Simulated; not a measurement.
# V_Sr in SrAl2S4 (Cccm), charge 0, part 2 of 2

One charge state (0) of a vacancy in SrAl2S4 (Cccm), run in a cell of 56 host atoms with 1 Sr taken out.

Plane-wave PAW DFT, PBEsol; relaxation and single points of a defect supercell.

So far: The structure; Relaxing the atoms, PBEsol.

## (2) Relaxing the atoms, PBEsol (continued)

Level of this step: plane-wave PAW DFT, PBEsol; relaxation of all atoms of a defect supercell.

Relaxation path:

```csv
step,energy less that of the first step (eV),largest force component (eV/Å)
1,0.0000,1.0380
2,-0.5159,0.4453
3,-0.6366,0.0479
4,-0.6384,0.0393
5,-0.6384,0.0484
6,-0.6402,0.0103
```

Relaxation step 5 was tried and not accepted.

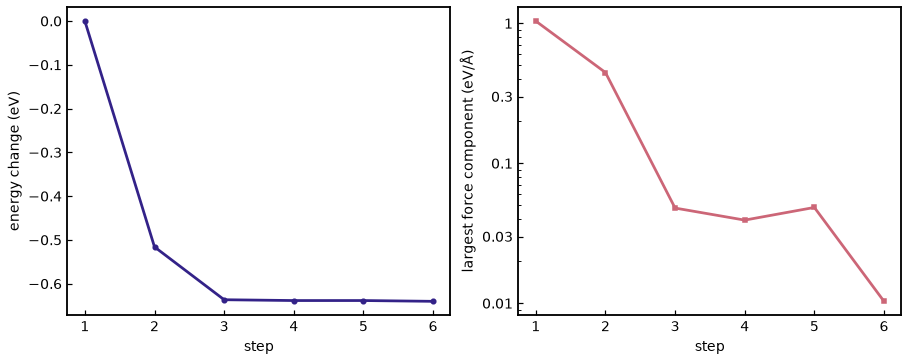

Energy and largest force along the relaxation.

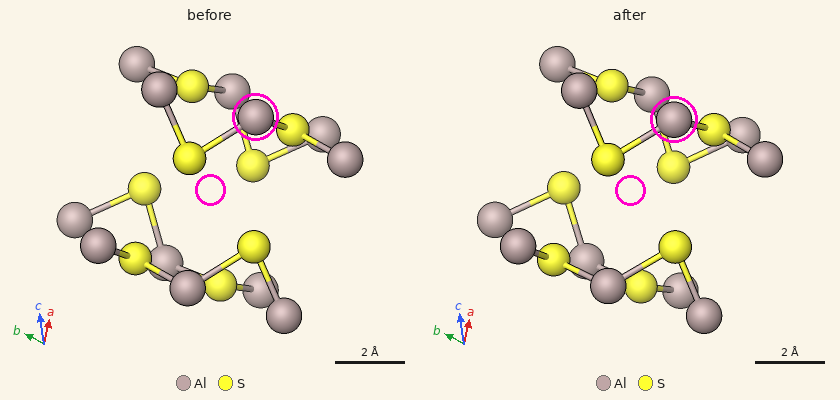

Before and after: the atoms that start within 5 Å of the centre. Al14, which moves most, is ringed if it is among them. A ring with no atom in it marks the empty centre.

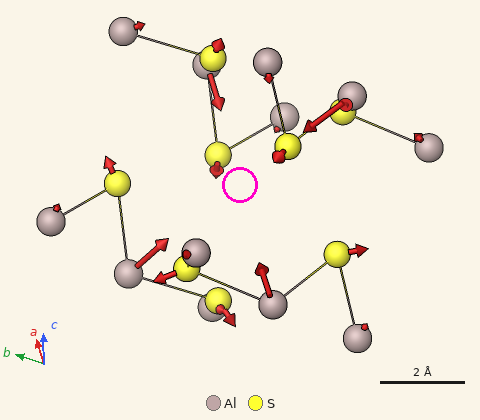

Displacements in the relaxation from the typed sites near the centre, exaggerated, the mean shift taken out; the longest in the cell stands for 0.12 Å. A ring marks the centre wherever it is empty.

The atoms that moved most (Å, from the sites as typed, ahead of the random displacement, the mean shift of all atoms taken out):

```csv
atom,dx,dy,dz,length
Al14,0.007,-0.086,0.081,0.119
Al19,0.007,0.077,-0.073,0.106
Al10,-0.004,0.070,0.077,0.105
Al20,-0.010,-0.074,-0.065,0.099
S46,0.031,-0.039,0.028,0.057
S30,0.035,-0.037,-0.022,0.055
S44,-0.031,0.024,0.033,0.051
S37,-0.033,-0.029,0.022,0.049
```

The largest force component ends at 0.0103 eV/Å, within the tolerance of 0.02 eV/Å. The energy fell by 0.64 eV, counted from the randomly displaced start.

Neighbours of the ideal centre at the end:

```csv
atom,distance (Å)
S34,3.095
S30,3.096
S26,3.098
S37,3.104
S44,3.137
S43,3.138
S42,3.142
S46,3.150
```

## (3) Single point on the relaxed structure

Defect states can disperse in a cell of this size, so the energy is taken again at a 2×2×2 shifted mesh, on the relaxed structure. This run also reports how far each state near the gap is spread, and the spin density at the nuclei.

The sampling is now a 2×2×2 shifted mesh.

File q0_M2.point/input.yaml:

```yaml
crystal:
  checkpoint: "../q0_M2.relax.run"
  host: checkpoint
basis:
  ecutwfc: 420
  xc_grid: 2
hamiltonian:
  xc: pbesol
kpoints:
  mp_grid: { grid: [2, 2, 2], shift: [0.5, 0.5, 0.5] }
magnetization:
  spin_polarized: true
  initial_magnetization: 2
  spin_locking: { lock_magnetization: hard }
scf:
  occupations: { method: fermi_dirac, width: 0.01 }
  max_iter: 100
output:
  forces: true
  eigenvalues: true
  charged_corrections:
    epsilon: [5.15, 4.65, 4.64]
    static_epsilon: [9.32, 8.46, 7.92]
    defect_position: [0.875, 0.375, 0.125]
  eigenstates: { localisation: true }
  populations: true
  efg: {}
  band_densities: [{ bands: [v1, v1] }, { bands: [c1, c1] }]
  write_density: true
  write_potential: true
  volumetric_format: npy
  elf: true
checkpoint:
  read: "../q0_M2.relax.run"
  write: "../q0_M2.point.run"
  compress: false
  write_wavefunctions: false
  write_every: 100000
```

Command:

```bash
> dft run input.yaml --threads 4 --pin off --max-ram 7536MiB --backend cpu --events-out ev --progress --plain --runs-dir out
```

Numbers of over 12 decimals in the logs are rounded to 6 here.

Log:

```text
[...]
crystal.checkpoint: the structure is that of <dir>, a `relax` run, at its step 6: its result, under pbesol at a charge of 0 e; 55 atoms read, 0 with a starting moment; crystal.structure_sha256 for this input is
Sr: output.efg is read without spin–orbit coupling, which moves field gradients at and beside such atoms by some per cent and up to a factor of two; PAW files take it under magnetization.noncollinear and magnetization.spin_orbit
[...]
Crystal: 55 atoms, lattice volume = 1277.713 Å³
Basis set: ecut = 420 eV, 24919 PW (Γ), exchange–correlation on 200×162×160 points (8 copies of the dense FFT grid, shifted against one another)
Bands: 211, of which v1, the nominal top of the filled ones, is band 155 counted from 1 (154 counted from 0)
Symmetry: 1 space group operations
[...]
k-points: 4 of 8 (time reversal used)
[...]
Stability of the state it starts from, as read at its close in the collinear treatment: not read negative (Ritz values of 1 − χ₀K, real part plus size of imaginary part, from 1.0 to 1.2, by its mixing steps under no symmetry); [...]
Starting moments: Σ|m| = 2 μB on 55 of 55 sites; this step starts from the density that it was given
[...]
iter 1 solved again at ethr=4.54e-6 eV; its pass at ethr=3.10e-3 eV (dr2=1.41e-2 eV) is discarded
SCF iter   1: F=—  HF=-61229.468614 eV  |F-HF|=—  |Δ(HF+E_count)|=         —  Δρ=7.95e-4 (↑1.06e-4 ↓7.95e-4)  dr2=1.41e-2  dr2_m=1.92e-3  M=2.000 μB ∫|m|=2.097 μB  β_m=0.30  ethr=4.54e-6  ⟨swp⟩=10.2  Hψ=14487  notcnv=0  defer=2
[...]
spin=Collinear: Kerker preconditioning applied to the charge; magnetization (m = ρ↑ − ρ↓) channel mixes plain (no charge-response kernel on spin).
SCF iter   2: F=—  HF=-61229.468101 eV  |F-HF|=—  |Δ(HF+E_count)|=   5.13e-4  Δρ=5.47e-4 (↑8.74e-5 ↓5.47e-4)  dr2=6.67e-3  dr2_m=9.58e-4  M=2.000 μB ∫|m|=2.095 μB  β_m=0.61  ethr=4.54e-6  ⟨swp⟩=2.0  Hψ=1760  notcnv=0  defer=3
[...]
SCF iter  12: F=-61229.468507 eV  HF=-61229.468507 eV  |F-HF|=3.40e-9  |Δ(HF+E_count)|=   2.80e-9  Δρ=2.78e-7 (↑1.38e-7 ↓2.78e-7)  dr2=7.57e-9  dr2_m=1.59e-10  M=2.000 μB ∫|m|=2.093 μB  ethr=7.66e-12  ⟨swp⟩=7.8  Hψ=8980  notcnv=0
SCF 1 converged in 12 iterations: F = -61229.468507 eV  dr2 = 7.57e-9
[...]
SCF converged after 12 iterations
[...]
Magnetization: 2.0000 μB (156.0000 up, 154.0000 down)
Absolute magnetization: 2.0909 μB (∫|ρ↑−ρ↓|, with the PAW one-centre terms)
[...]
Per-site moments (μB) at R_I (Å): [(0.00324779, 1.264933), (0.000788532, 1.271240), (0.00314322, 1.266792), [... 52 left out ...]
Free energy (F): -61229.468507 eV
[...]
Internal energy: -61229.459851 eV  (E = F + TS)
E sigma→0 (E₀):  -61229.464179 eV
Entropy (-TS):   -0.008656 eV (-0.157 meV/atom)
Fermi energy:    4.004456 (↑ 6.047585, ↓ 3.999228) eV
[...]
--- Forces (eV/Å), atoms counted from 1 ---
  atom   1  Sr     0.00162426    -0.00016220    -0.03943324
  atom   2  Sr     0.00154237     0.00194170    -0.00248904
  [... 7 atoms left out ...]
  atom  10  Al     0.00389295     0.01512780    -0.02744397
  [... 3 atoms left out ...]
  atom  14  Al    -0.00825466     0.00713694     0.02160809
  [... 11 atoms left out ...]
  atom  26  S      0.00515705     0.00690024     0.02918741
  [... 3 atoms left out ...]
  atom  30  S     -0.02110286    -0.01133884    -0.00699033
  [... 3 atoms left out ...]
  atom  34  S     -0.00270198     0.00291462     0.00258625
  [... 2 atoms left out ...]
  atom  37  S      0.01080752     0.02331799     0.00477427
  [... 4 atoms left out ...]
  atom  42  S      0.01455228     0.01369842     0.03385258
  atom  43  S     -0.03500873    -0.01757630     0.00058357
  atom  44  S      0.00273582     0.00343768    -0.00243926
  [... 1 atom left out ...]
  atom  46  S      0.00493208     0.01734326     0.00284206
  [... 9 atoms left out ...]
  max |Σ_I F_I| component: 1.88e-5 eV/Å
--- PAW observables at the nuclei: V_zz in 10²¹ V/m², potentials from the cell's mean, atoms counted from 1 ---
  [... 18 lines on atoms farther from the defect left out ...]
  atom  10  Al V_zz =    -1.302301   η = 0.2619   by run symmetry: allowed
            electrostatic potential = -1226.128339 V   contact ρ = 10041.489235 e/Å³   contact ρ_s (e/Å³): all electrons -0.062720, valence -0.062440
  [... 6 lines on atoms farther from the defect left out ...]
  atom  14  Al V_zz =    -1.271918   η = 0.1931   by run symmetry: allowed
[...]
atom  26  S  V_zz =    -3.395721   η = 0.5445   by run symmetry: allowed
[...]
atom  30  S  V_zz =    -3.694411   η = 0.4441   by run symmetry: allowed
[...]
atom  34  S  V_zz =    -3.796144   η = 0.4158   by run symmetry: allowed
[...]
atom  37  S  V_zz =    -3.527725   η = 0.4605   by run symmetry: allowed
[...]
atom  42  S  V_zz =    -2.797370   η = 0.7879   by run symmetry: allowed
[...]
atom  43  S  V_zz =    -3.061752   η = 0.6044   by run symmetry: allowed
[...]
atom  44  S  V_zz =    -2.903621   η = 0.7157   by run symmetry: allowed
[...]
atom  46  S  V_zz =    -2.728754   η = 0.7015   by run symmetry: allowed
[...]
--- Band table (eV; the first three rows and the last of 8) ---
[...]
[... further k-points left out ...]
--- Löwdin populations: 55 sites ---
  site symbol       q [e]    m [muB]
     0     Sr      8.3266    -0.0002
     1     Sr      8.3186    -0.0003
  [... 7 atoms left out ...]
     9     Al      2.4195    -0.0071
  [... 3 atoms left out ...]
    13     Al      2.4201    -0.0070
  [... 11 atoms left out ...]
    25      S      6.4292     0.1463
  [... 3 atoms left out ...]
    29      S      6.4303     0.1405
  [... 3 atoms left out ...]
    33      S      6.4318     0.1395
  [... 2 atoms left out ...]
    36      S      6.4280     0.1469
  [... 4 atoms left out ...]
    41      S      6.4275     0.1450
    42      S      6.4274     0.1456
    43      S      6.4287     0.1424
  [... 1 atom left out ...]
    45      S      6.4251     0.1512
  [... 9 atoms left out ...]
  spilling = 0.012351 (of n_electrons = 310.000000)
--- Band densities, each state counted as filled ---
  window                                       electrons  max residual (eV)  cut levels
  bands: [v1, v1]                    1.000000 + 1.000000             4.8e-5           0
  bands: [c1, c1]                    1.000000 + 1.000000             1.1e-4           0
```

The job ended after 3.8 min (4 threads of Arm Neoverse V1, shared host; peak memory 5.4 GiB; 15 min of CPU time).

Reading the cycles: dr2 is the Hartree energy of the density residual (eV), the measure of convergence; HF is the Harris–Foulkes estimate of the energy, which meets the free energy F at convergence.

Under PBEsol at a 2×2×2 shifted mesh the largest force component on this structure is 0.05 eV/Å.

States next to the filling edge at the first k-point, on the run's own zero (eigenstates.tsv). The participation number counts the atoms that a state is spread over, of 55; bands count from 0.

```csv
spin,band,energy (eV),occupation,participation,largest share on,share
down,147,3.649,1.00,31.5,S43,0.06
down,148,3.703,1.00,26.1,S42,0.09
down,149,3.755,1.00,18.6,S42,0.11
down,150,3.804,1.00,15.5,S30,0.14
down,151,3.925,1.00,31.2,S26,0.08
down,152,3.982,0.85,31.8,S42,0.06
down,153,4.012,0.22,33.6,S34,0.06
down,154,4.093,0.00,22.1,S37,0.10
down,155,4.124,0.00,22.7,S26,0.09
down,156,8.091,0.00,36.3,Sr5,0.07
down,157,8.174,0.00,34.4,Sr4,0.08
up,150,3.679,1.00,20.4,S30,0.11
up,151,3.857,1.00,34.7,S26,0.06
up,152,3.908,1.00,32.2,S44,0.06
up,153,3.927,1.00,35.2,S34,0.06
up,154,3.970,1.00,26.8,S37,0.09
up,155,3.997,1.00,27.1,S26,0.08
up,156,8.081,0.00,36.4,Sr5,0.07
up,157,8.162,0.00,34.7,Sr4,0.08
up,158,8.217,0.00,42.1,Al17,0.05
up,159,8.275,0.00,50.1,Sr6,0.04
up,160,8.317,0.00,49.4,Sr7,0.03
```

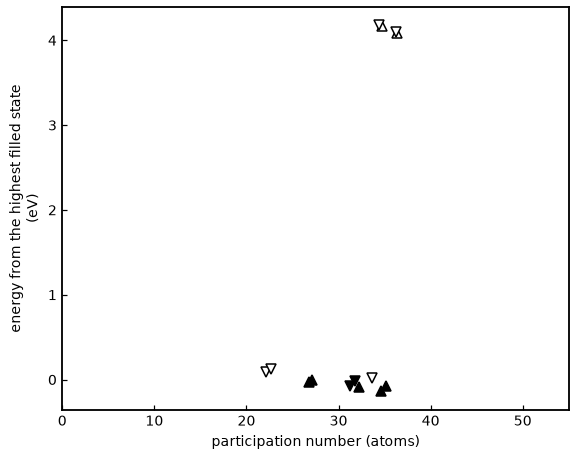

States next to the filling edge at the first k-point: energy against spread. Filled marks are occupied, open marks empty; triangles up and down are the spins.

Löwdin populations of the atoms near the centre, and their excess over far atoms of the same element, which can also hold differences between inequivalent host sites (the log counts sites from 0):

```csv
atom,distance from the centre (Å),electrons,excess
S34,3.10,6.432,-0.124
S30,3.10,6.430,-0.125
S26,3.10,6.429,-0.126
S37,3.10,6.428,-0.128
S44,3.14,6.429,-0.127
S43,3.14,6.427,-0.128
S42,3.14,6.428,-0.128
S46,3.15,6.425,-0.131
```

The largest moments in the atoms' spheres: S46 0.08, S37 0.08, S26 0.08, S43 0.08, S42 0.08, S44 0.08 μB.

Isotropic hyperfine couplings from the contact spin densities (Fermi contact term with core polarisation, no dipolar part), the largest:

```csv
atom,isotope,distance from the centre (Å),contact spin density (e/Å³),A (MHz)
Al19,27Al,3.66,-0.0650,-5.6
Al20,27Al,3.67,-0.0646,-5.6
Al10,27Al,3.65,-0.0627,-5.4
Al14,27Al,3.64,-0.0602,-5.2
S37,33S,3.10,0.163,4.1
S34,33S,3.10,0.161,4.1
S30,33S,3.10,0.155,4.0
S26,33S,3.10,0.153,3.9
Al18,27Al,4.64,-0.0450,-3.9
Al21,27Al,4.63,-0.0448,-3.9
```

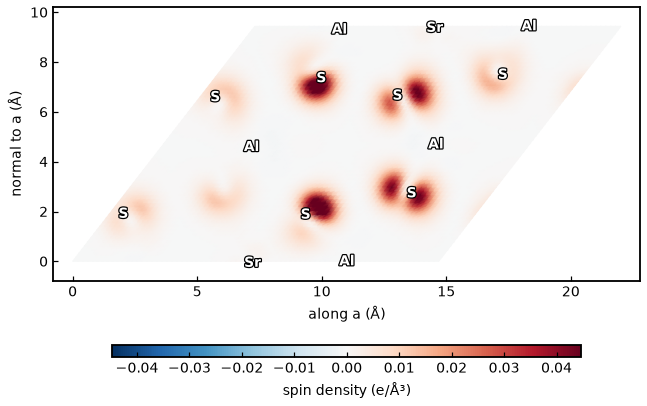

Spin density in the ac plane at fractional y = 0.375, through the centre, with atoms of Sr and Al and S within 0.45 Å of it.

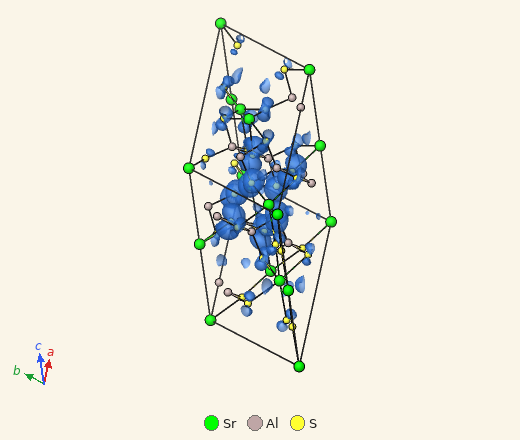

Surface of spin density = 0.0078 e/Å³, which holds about 50 % of the integral of its size. Bonds to atoms that aren't drawn are left out.

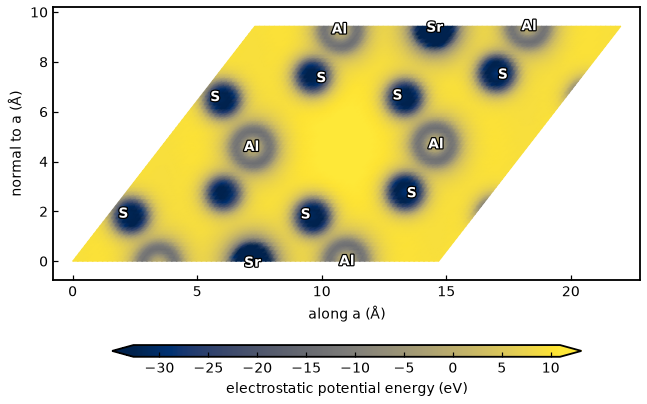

Electrostatic potential energy in the ac plane at fractional y = 0.375, through the centre, with atoms of Sr and Al and S within 0.45 Å of it. With pseudopotentials it is smooth inside the atoms' cores, unlike the true potential.

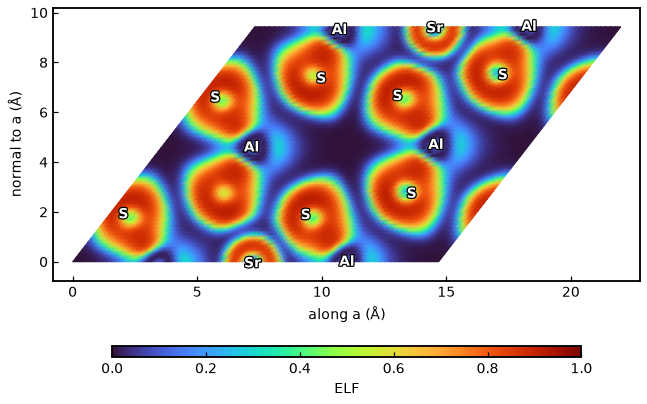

ELF in the ac plane at fractional y = 0.375, through the centre, with atoms of Sr and Al and S within 0.45 Å of it. It is the smooth field of the valence electrons, not physical close to the nuclei.

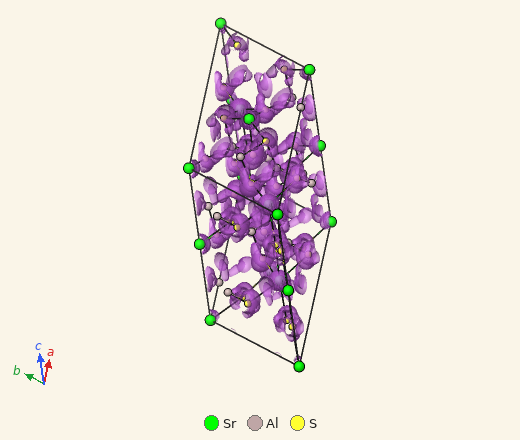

Surface of ELF = 0.84. Bonds to atoms that aren't drawn are left out.

From the caveats of place-levels on the PBEsol run of this state at a 2×2×2 shifted mesh, each cut to its opening words:

- charge 0 (2 μB): its displacements don't fall off away from the defect: farther atoms stand 0.011 Å off the host's places
- charge 0 (2 μB): its moments are held at its close (magnetization.spin_locking), by a field of 0.005 eV a Bohr magneton, and its energy and levels are of the state that this [...]

## (4) Results

- charge: 0
- total moment: 2.00 μB, locked in the input
- energy gained in the first finished relaxation of this state as set up: 0.64 eV, from the randomly displaced start
- largest displacement from the ideal sites: 0.12 Å
- atoms nearest to the centre: S 3.10, S 3.10, S 3.10, S 3.10, S 3.14, S 3.14, S 3.14, S 3.15 Å
- states at the filling edge: filled in part
- largest moment in an atom's sphere: 0.08 μB on S46; 7 others come within a tenth of that

At charge 0 the cell relaxes by 0.64 eV from its start (a figure that depends in part on that start) in its first finished relaxation; after the last one (PBEsol) atoms stand up to 0.12 Å from the ideal sites. place-levels (PBEsol) holds charge 0 at 0 μB (lowest) and 2 μB (0.02 eV over the lowest), and puts (+1/0) at 0.00 eV (with band filling) and (0/−1) at 0.20 eV above the valence top, with a gap of 3.80 eV. The energy fell by 0.640 eV from the randomly displaced start; against the sites as typed, Al14 ends farthest off, by 0.12 Å, once the mean shift is taken out. Under PBEsol at a 2×2×2 shifted mesh, some levels at the filling edge are filled in part, under a smearing of 0.01 eV. Under PBEsol the spin or a carrier reads as spread out; as far as it is, those hyperfine couplings shrink as the cell grows and aren't those of a centre alone. Keep in mind: PBEsol makes the gap too small and tends to spread out bound carriers.

[Logs are printed without paths, hosts, clocks, repeated set-up lines and the standing remarks that a program may print on its own settings, such as how far it seeks lower states.]

[Hosts, paths, dates, database ids (printed as entryN), source tags and the programs' standing remarks are cut or masked in the printed files.]

[A defect's name tells the site on which it was built; relaxed atoms can leave that site.]

[For some hosts the program warned that the k-mesh of the response run may be too coarse for force constants and the static dielectric constant; such warnings are not shown here.]
